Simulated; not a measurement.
# Spinning sidebands of ⁷Li in Li₂FeSiO₄

Li₂FeSiO₄ in the orthorhombic space group Pmn2₁. Each Fe ion has spin 2; the little of its spin density that sits at the other nuclei shifts their NMR lines. That density was computed with PBEsol (U = 4 eV on Fe), relaxed atoms and all moments parallel, and scaled down to the polarisation that a field gives above the ordering temperature, as S(S + 1)/(T − θ), with θ set to zero, which leaves the size of the shifts rough. The spread of the sidebands comes from the dipole fields of the ions. The spectra are drawn for 7.05 T (116.7 MHz) and 340 K, with lines of a set width; real ones are often much broader and then run together.

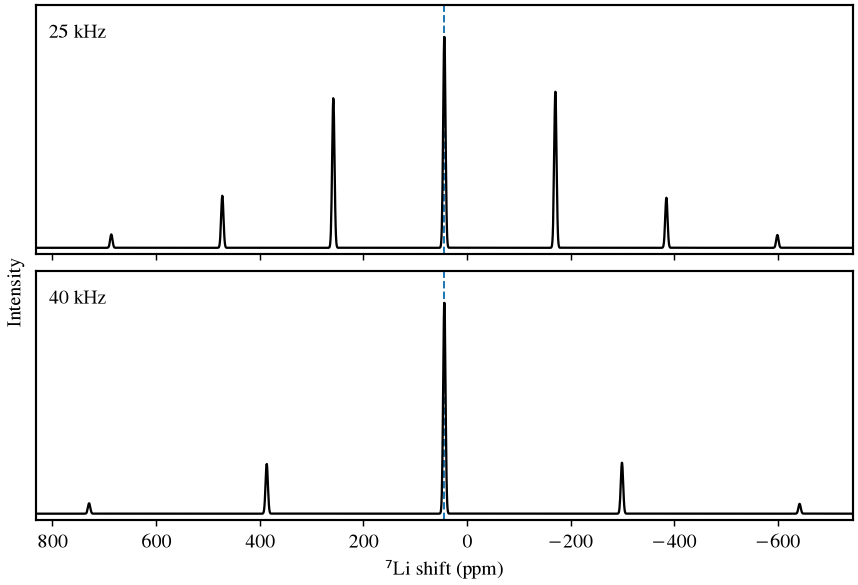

The isotropic line stands at 44 ppm (dashed) in both spectra. All others are sidebands, 214 ppm apart at 25 kHz and 343 ppm at 40 kHz, so they move when the rate changes and give themselves away. Faster spinning also leaves fewer of them. Orbital shifts and those from an anisotropic g aren't included. The moment is taken as spin alone, though Fe in this state can carry an orbital part. Quadrupolar couplings are left out too.

Run time: 87 s on 4 threads of Arm Neoverse N1, shared host (SCF and fields at the nuclei, PBEsol+U, spin-polarised, Li2FeSiO4, 16 atoms, k-mesh 5×4×4, cutoff 420 eV).
